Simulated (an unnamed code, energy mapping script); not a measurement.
## NiHO2 monolayer: J from the energies of magnetic orders

How strongly do the moments of NiHO2 monolayer couple under PBE+U (7.2 eV)? The plan is to run several orders and fit a Heisenberg model.

Program: the unnamed code. Level of theory: PBE with U = 7.2 eV on Ni d, ortho-atomic projectors, anderson mixing with step 0.2, low accuracy preset; plane waves, U on orthogonalised atomic orbitals unless named otherwise, collinear spin, no spin–orbit coupling. Results are calculated unless marked as measured.

## (1) Set-up

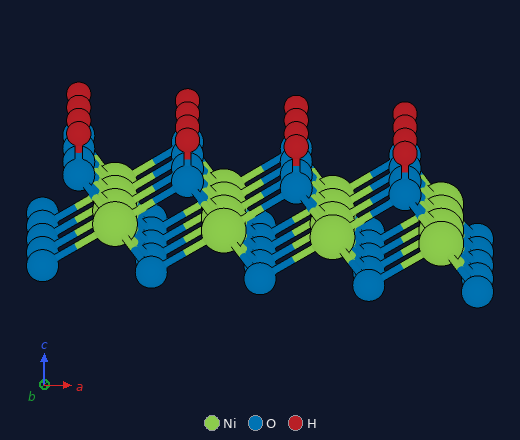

The starting structure, seen nearly edge on (nickel green, oxygen blue, hydrogen red). 4×4×1 cells are drawn. Bonds to atoms that aren't drawn are left out. Some periodic images of atoms are drawn too.

The cell holds 4 atoms: 1 Ni, 2 O and 1 H. Its edges and angles: a = 2.979 Å, b = 2.979 Å, c = 17.990 Å, α = 90.0°, β = 90.0°, γ = 120.0°. It derives from NiHO2. one layer cut from the bulk crystal, unrelaxed, 15 A of vacuum. Vacuum lies along c.

As a file:

```cif
data_structure
_symmetry_space_group_name_H-M 'P 1'
_symmetry_Int_Tables_number 1
_cell_length_a 2.9786
_cell_length_b 2.9786
_cell_length_c 17.9904
_cell_angle_alpha 90.000
_cell_angle_beta 90.000
_cell_angle_gamma 120.000
_cell_volume 138.22
loop_
_atom_site_label
_atom_site_type_symbol
_atom_site_fract_x
_atom_site_fract_y
_atom_site_fract_z
_atom_site_occupancy
Ni1 Ni 0.66667 0.33333 0.47201 1
O2 O 0.00000 0.00000 0.41689 1
O3 O 0.33333 0.66667 0.52845 1
H4 H 0.33333 0.66667 0.58311 1
```

The cell comes from a database of computed structures, and need not be the one that the compound takes in experiment.

A Hubbard U penalises fractional filling of the shell. It raises the cost of virtual hops to the neighbours, so couplings that rest on such hops usually weaken. Settings are also changed on purpose: anderson mixing with step 0.2, low accuracy preset.

## (2) One set of occupation matrices for all orders

A corrected shell can settle in several orbital fillings. One parallel run, with an occupation width a fifth wider than the orders use, therefore is to supply the occupation matrices. All orders start from them.

input.yaml

```yaml
crystal:
  lattice:
    - [2.978559138, 2.89e-07, 0.0]
    - [-1.489279819, 2.579507736, 0.0]
    - [0.0, 0.0, 17.990392]
  atoms:
    - { symbol: Ni, position: [0.666667, 0.333333, 0.472014], spin: 2.0 }
    - { symbol: O, position: [3.33e-07, 0.999999667, 0.416889] }
    - { symbol: O, position: [0.333333667, 0.666666333, 0.528454] }
    - { symbol: H, position: [0.333333667, 0.666666333, 0.583111] }
magnetization:
  spin_polarized: true
kpoints:
  mp_grid: { grid: [14, 14, 1] }
hamiltonian:
  xc: pbe
  hubbard:
    sites: [{ species: Ni, l: d, u_eff: 7.2 }]
    projectors: ortho-atomic
scf:
  occupations: { method: fermi_dirac, width: 0.06 }
  mixing: { algorithm: anderson, beta: 0.2 }
output:
  eigenvalues: true
accuracy: low
```

On the command line:

```
$ dft run input.yaml --threads 4 --pin off --max-ram 8192MiB --backend cpu --events-out ev --progress --plain --runs-dir out
```

Numbers of over 12 decimals in the logs are rounded to 6 here.

The program printed:

```text
Engine: dft, aarch64-unknown-linux-gnu
Pseudopotentials: kind: paw
Pseudopotential: Ni, paw, valence charge 18, recommended cutoff 420 eV (normal), Ni.paw
Pseudopotential: O, paw, valence charge 6, recommended cutoff 420 eV (normal), O.paw
Pseudopotential: H, paw, valence charge 1, recommended cutoff 420 eV (normal), H.paw
Functional definition: PBE
  parameter kappa = 0.804
  parameter beta = 0.066725
  exchange = pbe_x(kappa = kappa, mu = beta*pi^2/3)
  correlation = pbe_c(beta = beta)
Crystal: 4 atoms, lattice volume = 138.224 Å³
Basis set: ecut = 420 eV, 2629 PW (Γ)
Bands: 21, of which v1, the nominal top of the filled ones, is band 16 counted from 1 (15 counted from 0)
Symmetry: 6 space group operations
Space group: P3m1 (ITA 156), of the structure as read, at distance tolerance 5.2e-5 Å
Magnetic group: BNS 156.49 (UNI 1279), of the structure as read, at distance tolerance 5.2e-5 Å
k-points: 24 of 196 (time reversal used)
Non-local potential: Ni, projectors of the file, l = 0: 3, l = 1: 2, l = 2: 3, l = 3: 1
Non-local potential: O, projectors of the file, l = 0: 2, l = 1: 2, l = 2: 1
Non-local potential: H, projectors of the file, l = 0: 2, l = 1: 1
PAW form: soft (Blöchl's): semilocal exchange-correlation on the pseudo side does not see the compensation charge
PAW one-centre angular grid: Ni, 590 points (default); XC on 64 Gauss nodes
PAW one-centre angular grid: O, 110 points (default); XC on 64 Gauss nodes
PAW one-centre angular grid: H, 110 points (default); XC on 64 Gauss nodes
Initial density: superposition of atomic densities (neutral atoms: chi_scale 0, normalization atom)
Starting moments: Σ|m| = 2 μB on 1 of 4 sites
Initial wavefunctions: pseudopotential atomic-orbital guess
Functional: x = pbe(κ = 0.804, μ = 0.219515), c = pbe(β = 0.066725)
SCF iter   1: F=—  HF=-6985.031228 eV  |F-HF|=—  |Δ(HF+E_count)|=         —  Δρ=5.55e-2 (↑5.27e-2 ↓5.55e-2)  dr2=1.19e1  dr2_m=1.41e0  M=2.998 μB ∫|m|=3.004 μB  β_m=1.00  ethr=3.10e-3  ⟨swp⟩=6.9  Hψ=5490  notcnv=0
preconditioner: auto → none  [metal: Δε(μ)=0.057 eV  Ē_g=14.259 eV  σ=0.060 eV  W_gap=0.23  n_scr=12 (ndim 8)  ℏωp=15.1 eV  f_vac=0.697  D(μ)=4.56/eV (n_scr^D=18)  sad-step TF]
SCF iter   2: F=—  HF=-6983.846986 eV  |F-HF|=—  |Δ(HF+E_count)|=    1.18e0  Δρ=6.66e-2 (↑2.98e-2 ↓6.66e-2)  dr2=3.89e0  dr2_m=2.35e0  M=1.712 μB ∫|m|=1.777 μB  β_m=0.20  ethr=3.10e-3  ⟨swp⟩=2.5  Hψ=2415  notcnv=0  defer=19  κ⁻¹=1.0e0(r=1)
SCF iter   3: F=—  HF=-6983.774344 eV  |F-HF|=—  |Δ(HF+E_count)|=   7.26e-2  Δρ=3.75e-2 (↑2.83e-2 ↓3.75e-2)  dr2=1.00e0  dr2_m=1.07e0  M=1.753 μB ∫|m|=1.856 μB  β_m=0.20  ethr=3.10e-3  ⟨swp⟩=2.5  Hψ=2120  notcnv=0  defer=33  κ⁻¹=1.5e-1(r=2)
[...]
SCF iter  25: F=—  HF=-6985.689358 eV  |F-HF|=—  |Δ(HF+E_count)|=   6.20e-7  Δρ=3.31e-6 (↑2.91e-6 ↓3.31e-6)  dr2=7.28e-9  dr2_m=6.16e-9  M=1.000 μB ∫|m|=2.182 μB  β_m=0.80  ethr=2.34e-10  ⟨swp⟩=4.0  Hψ=3025  notcnv=0  κ⁻¹=6.3e-5(r=7)
SCF iter  26: F=-6985.689358 eV  HF=-6985.689358 eV  |F-HF|=4.66e-8  |Δ(HF+E_count)|=   1.51e-7  Δρ=1.36e-6 (↑1.18e-6 ↓1.36e-6)  dr2=2.20e-9  dr2_m=5.72e-10  M=1.000 μB ∫|m|=2.182 μB  ethr=2.35e-11  ⟨swp⟩=3.2  Hψ=2602  notcnv=0
SCF 1 converged in 26 iterations: F = -6985.689358 eV  dr2 = 2.20e-9
[...]
Symmetry: 2 space group operations
k-points: 57 of 196 (time reversal used)
[...]
Starting moments: Σ|m| = 2 μB on 1 of 4 sites; this step starts from the density that it was given
[...]
an SCF along what the orbitals of the run's state read of its open shells (or to have them read: on a GPU, or by another smearing), with 4 of the crystal's symmetry operations given up (57 k-points in place of 24), reached no lower state that the run goes on to. This is no proof of a minimum
this state was not tested for a lower state beside it, because the mixer in use, unlike msr1, does not test its closes by its own steps (another_mixer; see scf.mixing.algorithm and scf.lower_state_search)
SCF converged after 26 iterations
Magnetization: 1.0000 μB (16.0000 up, 15.0000 down)
Absolute magnetization: 2.1799 μB (∫|ρ↑−ρ↓|, with the PAW one-centre terms)
Spin contamination: 0.5292 ħ² per cell (⟨S²⟩ above its minimum at these occupations)
Per-site moments (μB) at R_I (Å): [(1.482533, 0.818870), (-0.513380, 0.818870), (0.00870856, 0.405612), (0.00309203, 0.405612)]
Free energy (F): -6985.689358 eV
Harris-Foulkes:  -6985.689358 eV  (|F-HF|=4.66e-8)
Internal energy: -6985.669531 eV  (E = F + TS)
E sigma→0 (E₀):  -6985.679445 eV
Entropy (-TS):   -0.019827 eV (-4.957 meV/atom)
Fermi energy:    -2.139961 eV
--- Per-component energies (eV) ---
  E_band       = -813.348223
  E_kinetic    = 635.824999
  E_local      = -28924.954914  (includes V_loc(G=0)·N_el)
  E_nonlocal   = 735.113995
  E_hartree    = 13830.763900
  E_xc         = -237.723114
  E_vxc        = -304.342511  (∫ρ·V_xc dr)
  E_hubbard    = 1.564750  (on-site DFT+U / exact-exchange correction)
  E_vhub       = -26.540299  (the Hubbard potential's part of the band-sum identity)
  E_paw        = -1943.215086  (= ΣΔE_a)
  E_vpaw       = -589.980478  (= ΣTr[D̂ρ^β])
  E_aug_tail   = 0.004253  (compensation charges beyond the density's cutoff)
  E_ewald      = 8916.951686
  E_smearing   = -0.019827  (= −TS)
  E_closure    = -0.000000  (closes the sum)
  Σ components = -6985.689358   (vs F -6985.689358, Δ=0.00e0)
--- Band table (eV; the first three rows and the last of 48) ---
  k-point 0 ↑: bands = [... 12 lower, -3.8788, -3.8788, -3.2018, -1.3875, -1.3875, -0.4050, 2.4125, 3.7676, ... 1 higher]
  k-point 1 ↑: bands = [... 12 lower, -4.1025, -3.8993, -3.1111, -1.5741, -1.4199, -0.2797, 2.5402, 3.9053, ... 1 higher]
  k-point 2 ↑: bands = [... 12 lower, -4.5458, -3.9729, -2.9966, -2.0430, -1.4997, 0.0694, 2.9072, 4.2980, ... 1 higher]
  k-point 23 ↓: bands = [... 12 lower, -5.1473, -4.6929, -3.5923, 1.4835, 1.5589, 4.8856, 6.3142, 7.3644, ... 1 higher]
Occupation matrices written to <dir>
```

Elapsed: 12 s, on 4 threads of Arm Neoverse V2, shared host; peak memory 0.72 GiB.

The run finished with changed settings (mix = ["anderson", 0.2] and acc = "low"); it serves as a test.

## (3) Parallel start in cell A (8 atoms)

Each cell gets its own parallel run on the same mesh, so that most of the mesh error cancels in the differences.

input.yaml

```yaml
crystal:
  lattice:
    - [2.978559138, 2.89e-07, 0.0]
    - [-2.978559638, 5.159015472, 0.0]
    - [0.0, 0.0, 17.990392]
  atoms:
    - { symbol: Ni, position: [0.666667, 0.1666665, 0.472014], spin: 2.0 }
    - { symbol: Ni, position: [0.666667, 0.6666665, 0.472014], spin: 2.0 }
    - { symbol: O, position: [3.33e-07, 0.499999834, 0.416889] }
    - { symbol: O, position: [3.33e-07, 0.999999834, 0.416889] }
    - { symbol: O, position: [0.333333667, 0.333333166, 0.528454] }
    - { symbol: O, position: [0.333333667, 0.833333166, 0.528454] }
    - { symbol: H, position: [0.333333667, 0.333333166, 0.583111] }
    - { symbol: H, position: [0.333333667, 0.833333166, 0.583111] }
magnetization:
  spin_polarized: true
kpoints:
  mp_grid: { grid: [14, 7, 1] }
hamiltonian:
  xc: pbe
  hubbard:
    sites:
      - { species: Ni, l: d, u_eff: 7.2 }
      - { site: 0, l: d, u_eff: 7.2, starting_ns: [{ spin: up, occupation_matrix: ni1_major }, { spin: down, occupation_matrix: ni1_minor }] }
      - { site: 1, l: d, u_eff: 7.2, starting_ns: [{ spin: up, occupation_matrix: ni1_major }, { spin: down, occupation_matrix: ni1_minor }] }
    projectors: ortho-atomic
    occupation_matrices:
      ni1_major:
        matrix:
          - [0.997, 0.0, 0.0, 0.0, 0.0]
          - [0.0, 0.964, 0.0, 0.0, 0.025]
          - [0.0, 0.0, 0.964, 0.025, 0.0]
          - [0.0, 0.0, 0.025, 0.974, 0.0]
          - [0.0, 0.025, 0.0, 0.0, 0.974]
      ni1_minor:
        matrix:
          - [0.997, 0.0, 0.0, 0.0, 0.0]
          - [0.0, 0.481, 0.0, 0.0, 0.389]
          - [0.0, 0.0, 0.481, 0.389, 0.0]
          - [0.0, 0.0, 0.389, 0.705, 0.0]
          - [0.0, 0.389, 0.0, 0.0, 0.705]
scf:
  occupations: { method: fermi_dirac, width: 0.05 }
  mixing: { algorithm: anderson, beta: 0.2 }
output:
  eigenvalues: true
accuracy: low
```

The program printed:

```text
[...]
Crystal: 8 atoms, lattice volume = 276.448 Å³
Basis set: ecut = 420 eV, 5329 PW (Γ)
Bands: 41, of which v1, the nominal top of the filled ones, is band 31 counted from 1 (30 counted from 0)
Symmetry: 4 space group operations
[...]
k-points: 32 of 98 (time reversal used)
[...]
Starting moments: Σ|m| = 4 μB on 2 of 8 sites
[...]
SCF iter   1: F=—  HF=-13974.111794 eV  |F-HF|=—  |Δ(HF+E_count)|=         —  Δρ=5.48e-2 (↑3.48e-2 ↓5.48e-2)  dr2=1.62e1  dr2_m=1.39e0  M=2.000 μB ∫|m|=3.800 μB  β_m=0.20  ethr=3.10e-3  ⟨swp⟩=7.4  Hψ=11775  notcnv=0  defer=17
[...]
SCF iter  22: F=-13971.372749 eV  HF=-13971.372749 eV  |F-HF|=1.41e-7  |Δ(HF+E_count)|=   1.30e-8  Δρ=7.49e-7 (↑7.49e-7 ↓6.61e-7)  dr2=1.43e-9  dr2_m=1.30e-10  M=2.000 μB ∫|m|=4.363 μB  ethr=9.59e-12  ⟨swp⟩=5.0  Hψ=8633  notcnv=0
SCF 1 converged in 22 iterations: F = -13971.372749 eV  dr2 = 1.43e-9
[...]
SCF converged after 22 iterations
Magnetization: 2.0000 μB (32.0000 up, 30.0000 down)
Absolute magnetization: 4.3591 μB (∫|ρ↑−ρ↓|, with the PAW one-centre terms)
[...]
Per-site moments (μB) at R_I (Å): [(1.482217, 0.818870), (1.482217, 0.818870), (-0.513187, 0.818870), (-0.513187, 0.818870), (0.0086223, 0.405612), (0.0086223, 0.405612), (0.00313576, 0.405612), (0.00313576, 0.405612)]
Free energy (F): -13971.372749 eV
[...]
Internal energy: -13971.346062 eV  (E = F + TS)
E sigma→0 (E₀):  -13971.359406 eV
Entropy (-TS):   -0.026687 eV (-3.336 meV/atom)
Fermi energy:    -2.141470 eV
[...]
--- Specified on-site occupations, and those of the state reported ---
  electrons in the specified blocks: 16.4840 specified, 16.4832 found
  site 1 (l=d) ↑: largest change of an orbital's occupation 0.0005; electrons 4.8730 specified, 4.8725 found; spectral distance 0.0009
[...]
site 1 (l=d) ↓: largest change of an orbital's occupation 0.0004; electrons 3.3690 specified, 3.3691 found; spectral distance 0.0005
[...]
--- Band table (eV; the first three rows and the last of 64) ---
  k-point 0 ↑: bands = [... 27 lower, -3.8817, -3.8817, -3.2046, -2.2870, -1.6942, -1.3882, -1.3882, -0.4075, ... 6 higher]
  k-point 1 ↑: bands = [... 27 lower, -4.1054, -3.9022, -3.1140, -2.3143, -1.6925, -1.5748, -1.4205, -0.2823, ... 6 higher]
  k-point 2 ↑: bands = [... 27 lower, -4.1623, -3.9758, -2.9994, -2.3883, -2.0439, -1.6830, -1.5004, 0.0669, ... 6 higher]
  k-point 31 ↓: bands = [... 27 lower, -4.5033, -3.4730, -3.4730, 1.4145, 1.4145, 1.5770, 1.5770, 3.4201, ... 6 higher]
Occupation matrices written to <dir>
```

Elapsed: 32 s, on 4 threads; peak memory 0.94 GiB.

The run ends ferromagnetic.

## (4) Order 2: compensated +−, cell A of 8 atoms

This order reverses 4 of the 6 neighbours at 2.98 Å, 4 of the 6 neighbours at 5.16 Å and 0 of the 6 neighbours at 5.96 Å, counted for an average magnetic atom.

input.yaml: that of step 3 with these lines changed.

```diff
@@ -7,3 +7,3 @@
     - { symbol: Ni, position: [0.666667, 0.1666665, 0.472014], spin: 2.0 }
-    - { symbol: Ni, position: [0.666667, 0.6666665, 0.472014], spin: 2.0 }
+    - { symbol: Ni, position: [0.666667, 0.6666665, 0.472014], spin: -2.0 }
     - { symbol: O, position: [3.33e-07, 0.499999834, 0.416889] }
@@ -24,3 +24,3 @@
       - { site: 0, l: d, u_eff: 7.2, starting_ns: [{ spin: up, occupation_matrix: ni1_major }, { spin: down, occupation_matrix: ni1_minor }] }
-      - { site: 1, l: d, u_eff: 7.2, starting_ns: [{ spin: up, occupation_matrix: ni1_major }, { spin: down, occupation_matrix: ni1_minor }] }
+      - { site: 1, l: d, u_eff: 7.2, starting_ns: [{ spin: up, occupation_matrix: ni1_minor }, { spin: down, occupation_matrix: ni1_major }] }
     projectors: ortho-atomic
```

The program printed:

```text
[...]
Crystal: 8 atoms, lattice volume = 276.448 Å³
Basis set: ecut = 420 eV, 5329 PW (Γ)
Bands: 41, of which v1, the nominal top of the filled ones, is band 31 counted from 1 (30 counted from 0)
Symmetry: 2 space group operations
[...]
k-points: 32 of 98 (time reversal used)
[...]
Starting moments: Σ|m| = 4 μB on 2 of 8 sites
Starting magnetic order: antiferromagnet; a translation exchanges its spin sublattices: spin-degenerate at every k-point
[...]
SCF iter   1: F=—  HF=-13974.022189 eV  |F-HF|=—  |Δ(HF+E_count)|=         —  Δρ=4.42e-2 (↑4.42e-2 ↓4.42e-2)  dr2=1.62e1  dr2_m=9.87e-1  M=0.000 μB ∫|m|=3.523 μB  β_m=0.20  ethr=3.10e-3  ⟨swp⟩=6.8  Hψ=5836  notcnv=0  defer=23
[...]
SCF iter  25: F=-13971.147369 eV  HF=-13971.147369 eV  |F-HF|=1.16e-7  |Δ(HF+E_count)|=   6.53e-7  Δρ=4.14e-6 (↑4.14e-6 ↓4.14e-6)  dr2=1.07e-8  dr2_m=3.36e-8  M=0.000 μB ∫|m|=3.882 μB  ethr=8.32e-11  ⟨swp⟩=4.2  Hψ=4220  notcnv=0
SCF 1 converged in 25 iterations: F = -13971.147369 eV  dr2 = 1.07e-8
[...]
SCF converged after 25 iterations
Magnetization: 0.0000 μB (31.0000 up, 31.0000 down)
Absolute magnetization: 3.9138 μB (∫|ρ↑−ρ↓|, with the PAW one-centre terms)
[...]
Per-site moments (μB) at R_I (Å): [(1.486608, 0.818870), (-1.486608, 0.818870), (0.013165, 0.818870), (-0.013165, 0.818870), (0.00342667, 0.405612), (-0.00342667, 0.405612), (0.00136833, 0.405612), (-0.00136833, 0.405612)]
Free energy (F): -13971.147369 eV
[...]
Internal energy: -13971.108383 eV  (E = F + TS)
E sigma→0 (E₀):  -13971.127876 eV
Entropy (-TS):   -0.038986 eV (-4.873 meV/atom)
Fermi energy:    -2.197852 eV
[...]
--- Specified on-site occupations, and those of the state reported ---
  electrons in the specified blocks: 16.4840 specified, 16.4957 found
[...]
--- Band table (eV; the first three rows and the last of 64) ---
  k-point 0 ↑: bands = [... 27 lower, -3.6914, -3.4586, -3.2869, -1.9881, -1.6432, -0.3822, 1.6395, 1.8657, ... 6 higher]
  k-point 1 ↑: bands = [... 27 lower, -3.6977, -3.4750, -3.2234, -2.0931, -1.6640, -0.2656, 1.5639, 1.8610, ... 6 higher]
  k-point 2 ↑: bands = [... 27 lower, -3.7266, -3.5249, -3.1119, -2.3455, -1.7118, 0.0515, 1.3826, 1.8505, ... 6 higher]
  k-point 31 ↓: bands = [... 27 lower, -4.4485, -3.9135, -3.6747, -2.4366, -2.2623, 1.4484, 1.5999, 3.3407, ... 6 higher]
Occupation matrices written to <dir>
```

Wall time 19 s (4 threads); peak memory 0.89 GiB.

The run ends antiferromagnetic, 115.77 meV a magnetic atom above the parallel order of its cell (energies taken at zero occupation width, not the printed F).

## (5) Run 3 (parallel; cell B, 12 atoms)

A new cell needs its own zero of energy.

input.yaml

```yaml
crystal:
  lattice:
    - [-5.0e-07, 5.159015761, 0.0]
    - [-4.467839457, 7.738523208, 0.0]
    - [0.0, 0.0, 17.990392]
  atoms:
    - { symbol: Ni, position: [0.666667, 0.666666333, 0.472014], spin: 2.0 }
    - { symbol: Ni, position: [0.666667, 0.999999667, 0.472014], spin: 2.0 }
    - { symbol: Ni, position: [0.666667, 0.333333, 0.472014], spin: 2.0 }
    - { symbol: O, position: [3.33e-07, 0.333333, 0.416889] }
    - { symbol: O, position: [3.33e-07, 0.666666334, 0.416889] }
    - { symbol: O, position: [3.33e-07, 0.999999667, 0.416889] }
    - { symbol: O, position: [0.333333667, 0.999999666, 0.528454] }
    - { symbol: O, position: [0.333333667, 0.333333, 0.528454] }
    - { symbol: O, position: [0.333333667, 0.666666333, 0.528454] }
    - { symbol: H, position: [0.333333667, 0.999999666, 0.583111] }
    - { symbol: H, position: [0.333333667, 0.333333, 0.583111] }
    - { symbol: H, position: [0.333333667, 0.666666333, 0.583111] }
magnetization:
  spin_polarized: true
kpoints:
  mp_grid: { grid: [14, 14, 1] }
hamiltonian:
  xc: pbe
  hubbard:
    sites:
      - { species: Ni, l: d, u_eff: 7.2 }
      - { site: 0, l: d, u_eff: 7.2, starting_ns: [{ spin: up, occupation_matrix: ni1_major }, { spin: down, occupation_matrix: ni1_minor }] }
      - { site: 1, l: d, u_eff: 7.2, starting_ns: [{ spin: up, occupation_matrix: ni1_major }, { spin: down, occupation_matrix: ni1_minor }] }
      - { site: 2, l: d, u_eff: 7.2, starting_ns: [{ spin: up, occupation_matrix: ni1_major }, { spin: down, occupation_matrix: ni1_minor }] }
    projectors: ortho-atomic
    occupation_matrices:
      ni1_major:
        matrix:
          - [0.997, 0.0, 0.0, 0.0, 0.0]
          - [0.0, 0.964, 0.0, 0.0, 0.025]
          - [0.0, 0.0, 0.964, 0.025, 0.0]
          - [0.0, 0.0, 0.025, 0.974, 0.0]
          - [0.0, 0.025, 0.0, 0.0, 0.974]
      ni1_minor:
        matrix:
          - [0.997, 0.0, 0.0, 0.0, 0.0]
          - [0.0, 0.481, 0.0, 0.0, 0.389]
          - [0.0, 0.0, 0.481, 0.389, 0.0]
          - [0.0, 0.0, 0.389, 0.705, 0.0]
          - [0.0, 0.389, 0.0, 0.0, 0.705]
scf:
  occupations: { method: fermi_dirac, width: 0.05 }
  mixing: { algorithm: anderson, beta: 0.2 }
output:
  eigenvalues: true
accuracy: low
```

The program printed:

```text
[...]
Crystal: 12 atoms, lattice volume = 414.672 Å³
Basis set: ecut = 420 eV, 8143 PW (Γ)
Bands: 62, of which v1, the nominal top of the filled ones, is band 47 counted from 1 (46 counted from 0)
Symmetry: 18 space group operations
[...]
k-points: 24 of 196 (time reversal used)
[...]
Starting moments: Σ|m| = 6 μB on 3 of 12 sites
[...]
k-point 1 ↑: bands = [... 43 lower, -3.8875, -3.1660, -2.6966, -2.6913, -2.1092, -2.1079, -1.4509, -1.3991, ... 11 higher]
  k-point 2 ↑: bands = [... 43 lower, -3.9096, -3.0910, -2.6296, -2.5930, -2.1174, -2.1059, -1.6274, -1.4358, ... 11 higher]
  k-point 23 ↓: bands = [... 43 lower, -3.3391, -3.3391, 1.0637, 1.0637, 1.2038, 1.7631, 1.7631, 1.7779, ... 11 higher]
Occupation matrices written to <dir>
[key lines of the parts left out:]
SCF converged after 22 iterations
Magnetization: 3.0000 μB (48.0000 up, 45.0000 down)
Free energy (F): -20957.058635 eV
Fermi energy:    -2.141013 eV
```

Run time: 58 s. Hardware: 4 threads; peak memory 1.5 GiB.

The run ends ferromagnetic. For each magnetic atom its energy differs from the parallel run of the first cell by 0.46 meV, an error that one common reference would have brought in.

(Continued in part 2 of 2.)

[Logs and program files are shortened in this print: banners, set-up blocks, solver, clock and traceback lines can be left out without a mark of their own.]

[Logs are printed without paths, hosts, clocks, repeated set-up lines and the standing remarks that a program may print on its own settings, such as how far it seeks lower states.]

[Hosts, paths, dates, database ids (printed as entryN), source tags and the programs' standing remarks are cut or masked in the printed files.]

[Where a cell is said to come from a database of computed structures, the database is the Materials Project.]
